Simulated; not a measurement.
# Neighbours in MnCl₂, shell by shell

MnCl₂, monoclinic, space group C2/m (No. 12), with a = 6.253 Å, b = 3.621 Å, c = 6.598 Å and β = 108.7°. Cell and atoms were relaxed with PBEsol.

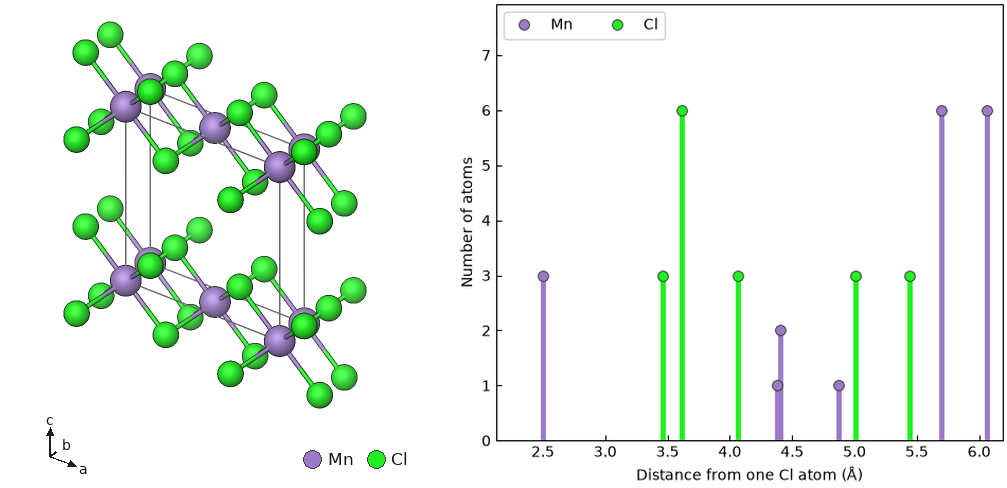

Counting outward from one Cl, the atoms come in shells: 3 Mn at 2.50 Å, 3 Cl at 3.46 Å, 6 Cl at 3.62 Å and 3 Cl at 4.07 Å. These are the distances at which a pair distribution function of the crystal peaks. The nearest other Cl atoms lie 3.46 Å away, 1.38 times as far as the first shell.

```
distance (Å)  element  atoms
       2.503       Mn      3
       3.463       Cl      3
       3.615       Cl      6
       4.065       Cl      3
       4.383       Mn      1
       4.405       Mn      2
       4.870       Mn      1
       5.006       Cl      3
       5.440       Cl      3
       5.693       Mn      6
       6.065       Mn      6
```

Run time: 68 s on 4 threads of Intel Xeon 6975P-C (Granite Rapids), shared host (cell relaxation, PBEsol, spin-polarised, MnCl2, 6 atoms, k-mesh 4×6×6, cutoff 420 eV).
